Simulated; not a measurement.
# Quasi-harmonic thermodynamics of CaS (Oldhamite, Fm-3m), part 3 of 4

How much does CaS (Oldhamite) expand with temperature?

Experimental results on record:
- heat capacity C_P per formula unit 47.4 J/mol/K near room temperature (given in “High-Throughput Prediction of Finite-Temperature Properties using the Quasi-Harmonic Approximation”, 2016, arXiv:1603.06924)

DFT LDA, scalar-relativistic, plane waves, PAW.

So far, isothermal bulk modulus at 298 K (GPa): step 5 (the quasi-harmonic study, cutoff 487.2 eV, k-mesh 8×8×8) 63.6.

The database entry behind the starting cell differs from later determinations by our own check (0.1 to 0.3 % short, probably kX units), so it need not match the best structure at ambient conditions.

## (6) Phonons on strained cells, k-mesh 4×4×4, q-mesh 4×4×4

The study relaxes the crystal at several strains, solves the phonons on some of them and minimises the free energy at each temperature (static energy, vibrations, the electrons in a metal, and PV under a set pressure); the q-mesh sets how far the force constants reach.

input.yaml

```yaml
crystal:
  lattice:
    - [0.0, 2.7818840128, 2.7818840128]
    - [2.7818840128, 0.0, 2.7818840128]
    - [2.7818840128, 2.7818840128, 0.0]
  atoms:
    - { symbol: Ca, position: [0.0, 0.0, 0.0] }
    - { symbol: S, position: [0.5, 0.5, 0.5] }
kpoints:
  mp_grid: { grid: [4, 4, 4] }
hamiltonian:
  xc: lda
scf:
  occupations: { method: fixed }
output:
  eigenvalues: true
phonons:
  method: dfpt
  qmesh: [4, 4, 4]
  temperatures: { t_max: 800.0, t_step: 50 }
  thermal_expansion: {}
```

The run is started by

```
$ dft run input.yaml --threads 4 --pin off --max-ram 16384MiB --backend cpu --events-out ev --progress --plain --runs-dir out
```

Numbers of over 12 decimals in the logs are rounded to 6 here.

The log of the run:

```text
[...]
Crystal: 2 atoms, lattice volume = 43.057 Å³
Basis set: ecut = 487.2 eV, 1067 PW (Γ), exchange–correlation on 60×60×60 points (8 copies of the dense FFT grid, shifted against one another)
Bands: 12, of which v1, the nominal top of the filled ones, is band 8 counted from 1 (7 counted from 0)
Symmetry: 48 space group operations
[...]
k-points: 8 of 64
[...]
SCF iter   1: F=—  HF=-2646.688637 eV  |F-HF|=—  |Δ(HF+E_count)|=         —  Δρ=5.55e-3  dr2=1.07e-2  ethr=1.77e-3  ⟨swp⟩=4.5  Hψ=547  notcnv=0  defer=4
[...]
SCF iter   8: F=-2646.685006 eV  HF=-2646.685006 eV  |F-HF|=1.36e-12  |Δ(HF+E_count)|=  1.36e-11  Δρ=9.20e-8  dr2=2.18e-12  ethr=1.00e-12  ⟨swp⟩=6.5  Hψ=474  notcnv=0
SCF 1 converged in 8 iterations: F = -2646.685006 eV  dr2 = 2.18e-12
[...]
relax step   1: F+E_penalty+E_count = -2646.68500577 eV  Δ(F+E_penalty+E_count) = +0.000e0 eV  max|allowed force component| = 4.437e-30 eV/Å  Δτ_max = 0.0000 Å  (8 SCF iters, accepted)
SCF converged after 8 iterations
Free energy (F): -2646.685006 eV
[...]
Internal energy: -2646.685006 eV  (E = F + TS)
E sigma→0 (E₀):  -2646.685006 eV
Fermi energy:    6.507399 eV
[...]
--- Stress (GPa, compression-positive) ---
        0.173519      -0.000000       0.000000
       -0.000000       0.173519       0.000000
        0.000000      -0.000000       0.173519
  P = ⅓ Tr σ = 0.1735 GPa (1.735 kbar)
--- Band table (eV; the first three rows and the last of 8) ---
  k-point 0: bands = [... 4 lower, -5.0364, 6.5074, 6.5074, 6.5074, 10.4306, 10.4306, 10.4306, 10.8270]
  k-point 1: bands = [... 4 lower, -4.5701, 4.4852, 5.7183, 5.7183, 10.6239, 11.3238, 11.3238, 12.7449]
  k-point 2: bands = [... 4 lower, -4.0373, 3.0739, 5.1637, 5.1637, 11.6448, 12.6084, 12.7178, 12.7178]
  k-point 7: bands = [... 4 lower, -4.1636, 4.5470, 4.5470, 4.7634, 11.2036, 11.2036, 12.5162, 13.0684]
── thermal expansion: 3 new cells, 3 in all ──
thermal expansion: relaxation of cell 2
thermal expansion: relaxation of cell 3
── thermal expansion: 2 new cells, 5 in all ──
thermal expansion: relaxation of cell 4
thermal expansion: lower-state search of cell 4
thermal expansion: phonons of cell 4
thermal expansion: relaxation of cell 5
thermal expansion: phonons of cell 5
── thermal expansion: 5 new cells, 10 in all ──
thermal expansion: relaxation of cell 6
thermal expansion: relaxation of cell 7
thermal expansion: relaxation of cell 8
thermal expansion: relaxation of cell 9
thermal expansion: relaxation of cell 10
thermal expansion: phonons of cell 6
thermal expansion: phonons of cell 7
--- Relaxed structure (1 steps of the walk, 1 accepted, 0 SCFs on fresh bases) ---
  F+E_penalty+E_count = -2646.68500577 eV   max|allowed force component| = 4.437e-30 eV/Å
  atoms:
    - { symbol: Ca, position: [0.0, 0.0, 0.0] }
    - { symbol: S, position: [0.5, 0.5, 0.5] }
--- Thermal expansion: 10 cells in 3 rounds, 0 GPa ---
  no lower state was reached at cell 4
  without vibrations: a 3.93752, b 3.93752, c 3.93752 Å, V 43.1673 Å³, B 67.77 GPa
  at 0 K: a 3.94591, b 3.94591, c 3.94591 Å, V 43.4437 Å³, B 66.53 GPa
  zero-point expansion: a +0.213, b +0.213, c +0.213, V +0.640 %
[...]
0.00    3.94591    3.94591    3.94591    43.4437 |    0.00    0.00    0.00    0.00 |   24.29 |     0.000     0.000 |    66.53    66.53
   100.00    3.94681    3.94681    3.94681    43.4735 |    6.71    6.71    6.71   20.12 |   33.12 |    26.028    25.958 |    66.14    66.32
   200.00    3.95063    3.95063    3.95063    43.5996 |   11.60   11.60   11.60   34.79 |   37.51 |    41.974    41.561 |    64.96    65.60
   298.15    3.95549    3.95549    3.95549    43.7607 |   13.23   13.23   13.23   39.70 |       - |    46.687    45.898 |    63.65    64.75
   350.00    3.95825    3.95825    3.95825    43.8527 |   13.74   13.74   13.74   41.23 |   40.54 |    47.950    46.961 |    62.94    64.27
   450.00    3.96385    3.96385    3.96385    44.0389 |   14.47   14.47   14.47   43.42 |   41.87 |    49.492    48.107 |    61.54    63.31
   550.00    3.96971    3.96971    3.96971    44.2346 |   15.07   15.07   15.07   45.20 |   43.00 |    50.500    48.700 |    60.09    62.31
   650.00    3.97581    3.97581    3.97581    44.4387 |   15.62   15.62   15.62   46.86 |   44.03 |    51.284    49.045 |    58.62    61.29
   750.00    3.98213    3.98213    3.98213    44.6511 |   16.17   16.17   16.17   48.51 |   45.03 |    51.971    49.261 |    57.11    60.25
   800.00    3.98538    3.98538    3.98538    44.7605 |   16.45   16.45   16.45   49.35 |   45.52 |    52.299    49.340 |    56.34    59.72
[...]
vibrations' free energy: its fit passes through its cells
  the electrons' free energy at temperature is not in it: every band gap is over 0.83 eV
  free energies summed between the sampled wave vectors
[...]
band gaps on the cells' k-points are 1.880 to 2.151 eV
```

Wall time 76 s (4 threads of Arm Neoverse V1, shared host); peak memory 0.51 GiB; 4.3 min of CPU time.

A gap read on the k-mesh alone can miss the band edges.

This step gave:

- pressure: 0.1735 GPa
- gap on the k-mesh: 1.960 eV
- volume expansion coefficient at 298 K: 39.7 1e-6/K
- C_P at 298 K: 23.34 J/mol-atom/K
- entropy at 298 K: 27.82 J/mol-atom/K
- isothermal bulk modulus at 298 K: 63.65 GPa
- Grüneisen parameter at 298 K: 1.451
- volume at 298 K: 21.88 Å³/atom
- principal linear expansion coefficients at 298 K: 13.23, 13.23, 13.23 1e-6/K

Strained cells of the study; zero-point energy where phonons were solved; the pressures are stresses at a fixed cutoff and can carry an offset from the finite basis. Expansion cells, by row:

```csv
cell,|a| (Å),|b| (Å),|c| (Å),V (Å³/atom),E - E_lowest (meV/atom),"pressure, compression positive (GPa)",gap (eV),zero-point energy (meV/atom)
1,3.934,3.934,3.934,21.53,0.027,0.167,1.96,-
2,3.966,3.966,3.966,22.05,2.046,-1.391,2.025,-
3,3.903,3.903,3.903,21.02,3.256,1.888,1.89,-
4,3.938,3.938,3.938,21.59,0,-0.021,1.968,38.27
5,3.957,3.957,3.957,21.91,1.034,-1.003,2.009,37.41
6,3.98,3.98,3.98,22.29,4.629,-2.048,2.054,36.43
7,4.001,4.001,4.001,22.65,10.25,-2.961,2.094,35.51
8,3.899,3.899,3.899,20.95,4.118,2.136,1.88,-
9,3.918,3.918,3.918,21.27,1.005,1.024,1.925,-
10,4.033,4.033,4.033,23.2,22.54,-4.209,2.151,-
```

Quasi-harmonic; a, b, c are the run's own cell vectors. Expansion, by row:

```csv
T (K),a (Å),b (Å),c (Å),alpha (deg),beta (deg),gamma (deg),cell volume (Å³/cell),alpha_a (1e-6/K),alpha_b (1e-6/K),alpha_c (1e-6/K),alpha_V (1e-6/K),C_P (J/mol-atom/K),C_V (J/mol-atom/K),S (J/mol-atom/K),B_T (GPa),B_S (GPa),Grueneisen,extrapolation,fit error (1e-6/K)
0,3.946,3.946,3.946,60,60,60,43.44,0,0,0,0,0,0,0,66.53,66.53,-,0,0
50,3.946,3.946,3.946,60,60,60,43.45,1.58,1.58,1.58,4.75,3.772,3.771,1.255,66.49,66.51,1.097,0,0
100,3.947,3.947,3.947,60,60,60,43.47,6.71,6.71,6.71,20.12,13.01,12.98,6.85,66.14,66.32,1.342,0,0
150,3.948,3.948,3.948,60,60,60,43.53,9.9,9.9,9.9,29.71,18.31,18.2,13.25,65.59,66,1.403,0,0
200,3.951,3.951,3.951,60,60,60,43.6,11.6,11.6,11.6,34.79,20.99,20.78,18.93,64.96,65.6,1.428,0,0.01
250,3.953,3.953,3.953,60,60,60,43.68,12.59,12.59,12.59,37.78,22.47,22.16,23.78,64.3,65.18,1.442,0,0.01
298.1,3.955,3.955,3.955,60,60,60,43.76,13.23,13.23,13.23,39.7,23.34,22.95,27.82,63.65,64.75,1.451,0,0.01
300,3.956,3.956,3.956,60,60,60,43.76,13.25,13.25,13.25,39.76,23.37,22.97,27.97,63.63,64.73,1.451,0,0.01
350,3.958,3.958,3.958,60,60,60,43.85,13.74,13.74,13.74,41.23,23.98,23.48,31.62,62.94,64.27,1.459,0,0.01
400,3.961,3.961,3.961,60,60,60,43.94,14.14,14.14,14.14,42.41,24.41,23.82,34.85,62.24,63.79,1.466,0,0.01
450,3.964,3.964,3.964,60,60,60,44.04,14.47,14.47,14.47,43.42,24.75,24.05,37.74,61.54,63.31,1.473,0,0.01
500,3.967,3.967,3.967,60,60,60,44.14,14.78,14.78,14.78,44.34,25.02,24.22,40.37,60.82,62.81,1.48,0,0.01
550,3.97,3.97,3.97,60,60,60,44.23,15.07,15.07,15.07,45.2,25.25,24.35,42.76,60.09,62.31,1.486,0,0.01
600,3.973,3.973,3.973,60,60,60,44.34,15.35,15.35,15.35,46.04,25.45,24.45,44.97,59.36,61.81,1.492,0,0.01
650,3.976,3.976,3.976,60,60,60,44.44,15.62,15.62,15.62,46.86,25.64,24.52,47.01,58.62,61.29,1.499,0,0.01
700,3.979,3.979,3.979,60,60,60,44.54,15.89,15.89,15.89,47.68,25.82,24.58,48.92,57.87,60.77,1.505,0,0.01
750,3.982,3.982,3.982,60,60,60,44.65,16.17,16.17,16.17,48.51,25.98,24.63,50.71,57.11,60.25,1.512,0,0.02
800,3.985,3.985,3.985,60,60,60,44.76,16.45,16.45,16.45,49.35,26.15,24.67,52.39,56.34,59.72,1.519,0,0.03
```

The expansion coefficient by temperature; values in 1e-6/K:

```csv
temperature (K),volume,principal 1
0,0,0
50,4.75,1.58
100,20.1,6.71
150,29.7,9.9
200,34.8,11.6
250,37.8,12.6
298,39.7,13.2
300,39.8,13.2
350,41.2,13.7
400,42.4,14.1
450,43.4,14.5
500,44.3,14.8
550,45.2,15.1
600,46.0,15.3
650,46.9,15.6
700,47.7,15.9
750,48.5,16.2
800,49.4,16.4
```

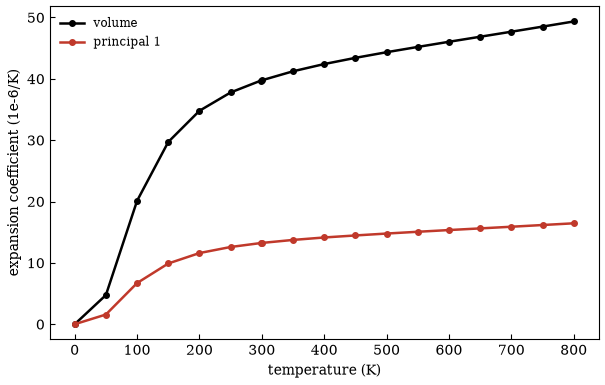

Expansion coefficient, plotted against temperature.

Changing the q-mesh (2×2×2 → 4×4×4) and the k-mesh (8×8×8 → 4×4×4) takes the volume expansion at 298 K from 39.9 to 39.7 × 10⁻⁶/K and B_T from 63.6 to 63.7 GPa.

## (7) A new level, relaxed again

The functional, the potentials or the cutoff change, so the crystal is relaxed again at the new setting.

input.yaml, the sections that differ from step 6:

```yaml
kpoints:
  mp_grid: { grid: [8, 8, 8] }
output:
  forces: true
  stress: true
  eigenvalues: true
  write_density: true
  write_potential: true
  elf: true
  volumetric_format: npy
basis:
  ecutwfc: 320.0
relax:
  adjacent_minimum: "off"
  f_tol: 0.001
  max_steps: 60
  cell: { stress_tol: 0.01 }
# crystal, hamiltonian, scf: as in step 6
# phonons: removed
```

The log of the run:

```text
Warning: basis.ecutwfc = 320 eV is below the records' recommended 420 eV, and the density's cutoff is lower with it unless basis.ecutrho_ratio is high enough to keep the records' density cutoff: compare with a run at a higher cutoff
[...]
Crystal: 2 atoms, lattice volume = 43.057 Å³
Basis set: ecut = 320 eV, 537 PW (Γ)
Bands: 12, of which v1, the nominal top of the filled ones, is band 8 counted from 1 (7 counted from 0)
Symmetry: 48 space group operations
[...]
k-points: 29 of 512
[...]
SCF iter   1: F=—  HF=-2646.687950 eV  |F-HF|=—  |Δ(HF+E_count)|=         —  Δρ=5.53e-3  dr2=1.39e-2  ethr=1.77e-3  ⟨swp⟩=4.5  Hψ=1956  notcnv=0  defer=19
[...]
SCF iter   6: F=-2646.683235 eV  HF=-2646.683235 eV  |F-HF|=3.33e-9  |Δ(HF+E_count)|=   4.66e-9  Δρ=3.33e-6  dr2=4.42e-9  ethr=4.35e-10  ⟨swp⟩=6.8  Hψ=2614  notcnv=0
SCF 1 converged in 6 iterations: F = -2646.683235 eV  dr2 = 4.42e-9
[...]
relax step   1: F+E_penalty+E_count = -2646.68323523 eV  Δ(F+E_penalty+E_count) = +0.000e0 eV  max|allowed force component| = 2.761e-30 eV/Å  Δτ_max = 0.0000 Å  P = +0.041 GPa  Ω = 43.057 Å³  (6 SCF iters, dr2 threshold 1.00e-7 eV, accepted)
Crystal: 2 atoms, lattice volume = 43.099 Å³
[...]
SCF iter   4: F=-2646.683073 eV  HF=-2646.683073 eV  |F-HF|=8.09e-11  |Δ(HF+E_count)|=   3.41e-9  Δρ=1.23e-6  dr2=4.91e-10  ethr=2.61e-11  ⟨swp⟩=8.2  Hψ=2196  notcnv=0
SCF 2 converged in 4 iterations: F = -2646.683073 eV  dr2 = 4.91e-10
relax step   2: F+E_penalty+E_count = -2646.68307320 eV  Δ(F+E_penalty+E_count) = +1.620e-4 eV  max|allowed force component| = 1.841e-30 eV/Å  Δτ_max = 0.0000 Å  P = -0.029 GPa  Ω = 43.099 Å³  energy of the carried Pulay correction = -1.635e-4 eV  (4 SCF iters, dr2 threshold 4.17e-9 eV, accepted)
Crystal: 2 atoms, lattice volume = 43.082 Å³
[...]
SCF iter   4: F=-2646.683143 eV  HF=-2646.683143 eV  |F-HF|=2.09e-11  |Δ(HF+E_count)|=  5.69e-10  Δρ=5.42e-7  dr2=9.80e-11  ethr=1.34e-11  ⟨swp⟩=7.1  Hψ=2047  notcnv=0
SCF 3 converged in 4 iterations: F = -2646.683143 eV  dr2 = 9.80e-11
relax step   3: F+E_penalty+E_count = -2646.68314311 eV  Δ(F+E_penalty+E_count) = -6.991e-5 eV  max|allowed force component| = 1.131e-29 eV/Å  Δτ_max = 0.0000 Å  P = -0.000 GPa  Ω = 43.082 Å³  energy of the carried Pulay correction = -9.522e-5 eV  (4 SCF iters, dr2 threshold 2.15e-9 eV, accepted)
[...]
SCF iter   7: F=-2646.683253 eV  HF=-2646.683253 eV  |F-HF|=4.55e-13  |Δ(HF+E_count)|=  1.36e-12  Δρ=2.49e-9  dr2=1.58e-15  ethr=1.00e-12  ⟨swp⟩=5.2  Hψ=2188  notcnv=0
SCF 4 converged in 7 iterations: F = -2646.683253 eV  dr2 = 1.58e-15
relax step   4: F+E_penalty+E_count = -2646.68325306 eV  Δ(F+E_penalty+E_count) = -1.100e-4 eV  max|allowed force component| = 1.275e-29 eV/Å  Δτ_max = 0.0000 Å  P = +0.003 GPa  Ω = 43.082 Å³  stress off target by 2.54e-3 GPa  SCF on the basis re-selected at this cell (its energy is not comparable with the rows above)  (7 SCF iters)
[...]
SCF converged after 7 iterations
Free energy (F): -2646.683253 eV
[...]
Internal energy: -2646.683253 eV  (E = F + TS)
E sigma→0 (E₀):  -2646.683253 eV
Fermi energy:    6.488486 eV
[...]
--- Stress (GPa, compression-positive) ---
        0.002540      -0.000000      -0.000000
       -0.000000       0.002540      -0.000000
       -0.000000      -0.000000       0.002540
  P = ⅓ Tr σ = 0.0025 GPa (0.025 kbar)
--- Band table (eV; the first three rows and the last of 29) ---
  k-point 0: bands = [... 4 lower, -5.0514, 6.4885, 6.4885, 6.4885, 10.4318, 10.4318, 10.4318, 10.8140]
  k-point 1: bands = [... 4 lower, -4.9208, 5.7539, 6.2184, 6.2184, 10.4714, 10.6835, 10.6835, 11.6005]
  k-point 2: bands = [... 4 lower, -4.5868, 4.4712, 5.7028, 5.7028, 10.6195, 11.3230, 11.3230, 12.7439]
  k-point 28: bands = [... 4 lower, -4.1804, 4.5334, 4.5334, 4.7493, 11.2008, 11.2008, 12.5156, 13.0691]
--- Relaxed structure (3 steps of the walk, 3 accepted, 1 SCFs on fresh bases) ---
[...]
cell:  # Å, volume = 43.0816 Å³
    - [0, 2.782407, 2.782407]
    - [2.782407, 0, 2.782407]
    - [2.782407, 2.782407, 0]
  atoms:
    - { symbol: Ca, position: [0, 0, 0] }
    - { symbol: S, position: [0.500000, 0.500000, 0.500000] }
```

The job ended after 1.1 s (4 threads; peak memory 0.28 GiB; 3.3 s of CPU time).

Little changed from the start: no atom moved by 0.005 Å and no cell edge by 0.1 %.

Numbers from this step:

| Item | Value |
| --- | --- |
| pressure | 0.002540 GPa |
| gap on the k-mesh | 1.979 eV |
| volume per atom | 21.54 Å³ |

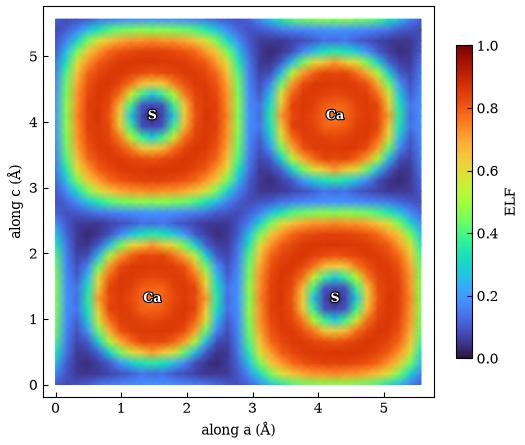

ELF in the ac plane of the conventional cell at fractional y = 0.000, with atoms of Ca and S within 0.2 Å of it. It is the smooth field of the valence electrons, not physical close to the nuclei. The map starts off the cell's origin, so that atoms lie inside it.

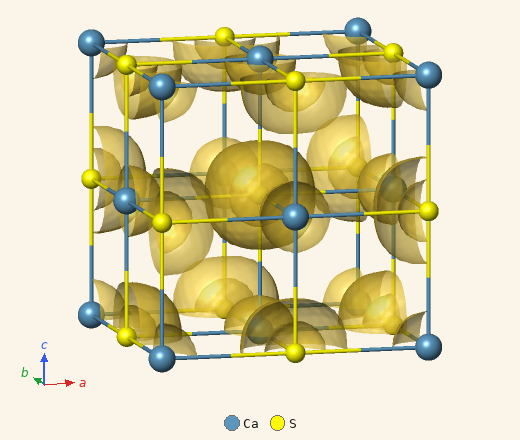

Surface of ELF = 0.79.

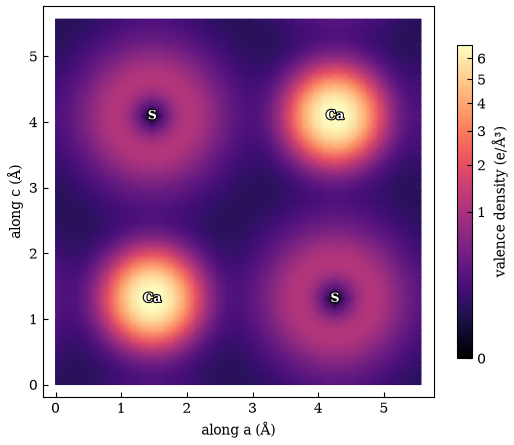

Valence density in the ac plane of the conventional cell at fractional y = 0.000, with atoms of Ca and S within 0.2 Å of it. It is the smooth field of the valence electrons, not physical close to the nuclei. The map starts off the cell's origin, so that atoms lie inside it. The colour scale is stretched toward low values.

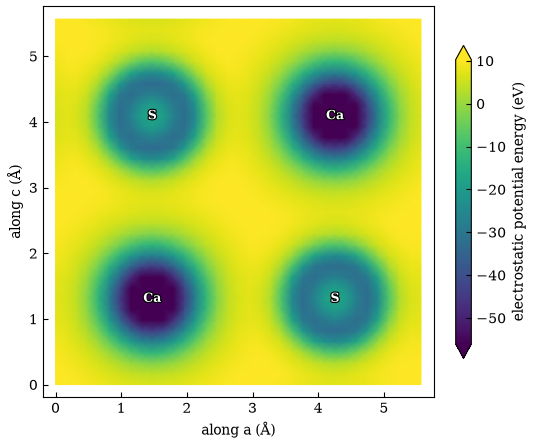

Electrostatic potential energy in the ac plane of the conventional cell at fractional y = 0.000, with atoms of Ca and S within 0.2 Å of it. With pseudopotentials it is smooth inside the atoms' cores, unlike the true potential. The map starts off the cell's origin, so that atoms lie inside it.

The residual pressure is 0.0025 GPa, small enough for phonons.

## (8) The quasi-harmonic study, cutoff 320 eV, q-mesh 4×4×4

The study relaxes the crystal at several strains, solves the phonons on some of them and minimises the free energy at each temperature (static energy, vibrations, the electrons in a metal, and PV under a set pressure); the q-mesh sets how far the force constants reach.

input.yaml, the sections that differ from step 7:

```yaml
crystal:
  lattice:
    - [0.0, 2.7824068939, 2.7824068939]
    - [2.7824068939, 0.0, 2.7824068939]
    - [2.7824068939, 2.7824068939, 0.0]
  atoms:
    - { symbol: Ca, position: [0.0, 0.0, 0.0] }
    - { symbol: S, position: [0.5, 0.5, 0.5] }
output:
  eigenvalues: true
phonons:
  method: dfpt
  qmesh: [4, 4, 4]
  temperatures: { t_max: 800.0, t_step: 50 }
  thermal_expansion: {}
# kpoints, hamiltonian, scf, basis: as in step 7
# relax: removed
```

The log of the run:

```text
[...]
Warning: basis.ecutrho_ratio = 4 (ecutrho = 1280 eV) is below the records' recommended 1680 eV
[...]
Crystal: 2 atoms, lattice volume = 43.082 Å³
Basis set: ecut = 320 eV, 537 PW (Γ), exchange–correlation on 48×48×48 points (8 copies of the dense FFT grid, shifted against one another)
[...]
800.00    3.98325    3.98325    3.98325    44.6888 |   16.55   16.55   16.55   49.64 |   45.91 |    52.313    49.331 |    56.19    59.59
[...]
vibrations' free energy: its fit passes through its cells
  the electrons' free energy at temperature is not in it: every band gap is over 0.83 eV
  free energies summed between the sampled wave vectors
[...]
band gaps on the cells' k-points are 1.892 to 2.164 eV
[key lines of the parts left out:]
SCF converged after 8 iterations
Free energy (F): -2646.683256 eV
Fermi energy:    6.488487 eV
P = ⅓ Tr σ = 0.0026 GPa (0.026 kbar)
```

The job ended after 3.2 min (4 threads; peak memory 0.79 GiB).

Strained cells of the study; zero-point energy where phonons were solved; the pressures are stresses at a fixed cutoff and can carry an offset from the finite basis. Expansion cells, by row:

```csv
cell,|a| (Å),|b| (Å),|c| (Å),V (Å³/atom),E - E_lowest (meV/atom),"pressure, compression positive (GPa)",gap (eV),zero-point energy (meV/atom)
1,3.935,3.935,3.935,21.54,0,-0.625,1.979,-
2,3.966,3.966,3.966,22.06,2.487,-2.137,2.042,-
3,3.904,3.904,3.904,21.03,2.641,1.052,1.91,-
4,3.935,3.935,3.935,21.55,0.031,-0.65,1.98,38.62
5,3.955,3.955,3.955,21.87,1.104,-1.617,2.019,37.74
6,3.978,3.978,3.978,22.26,4.767,-2.668,2.065,36.72
7,4,4,4,22.62,10.53,-3.576,2.107,35.78
8,3.896,3.896,3.896,20.91,4.147,1.469,1.892,-
9,3.916,3.916,3.916,21.23,1.111,0.372,1.937,-
10,4.032,4.032,4.032,23.17,23.05,-4.806,2.164,-
```

Changing the k-mesh (4×4×4 → 8×8×8) and the cutoff (487.2 → 320 eV) takes the volume expansion at 298 K from 39.7 to 40.1 × 10⁻⁶/K and B_T from 63.7 to 63.3 GPa.

(Part 3 of 4 ends here.)

[Logs are printed without paths, hosts, clocks, repeated set-up lines and the standing remarks that a program may print on its own settings, such as how far it seeks lower states.]

[Hosts, paths, dates, database ids (printed as entryN), source tags and the programs' standing remarks are cut or masked in the printed files.]

[A step with changed settings may run another functional than the one named; its input shows which.]
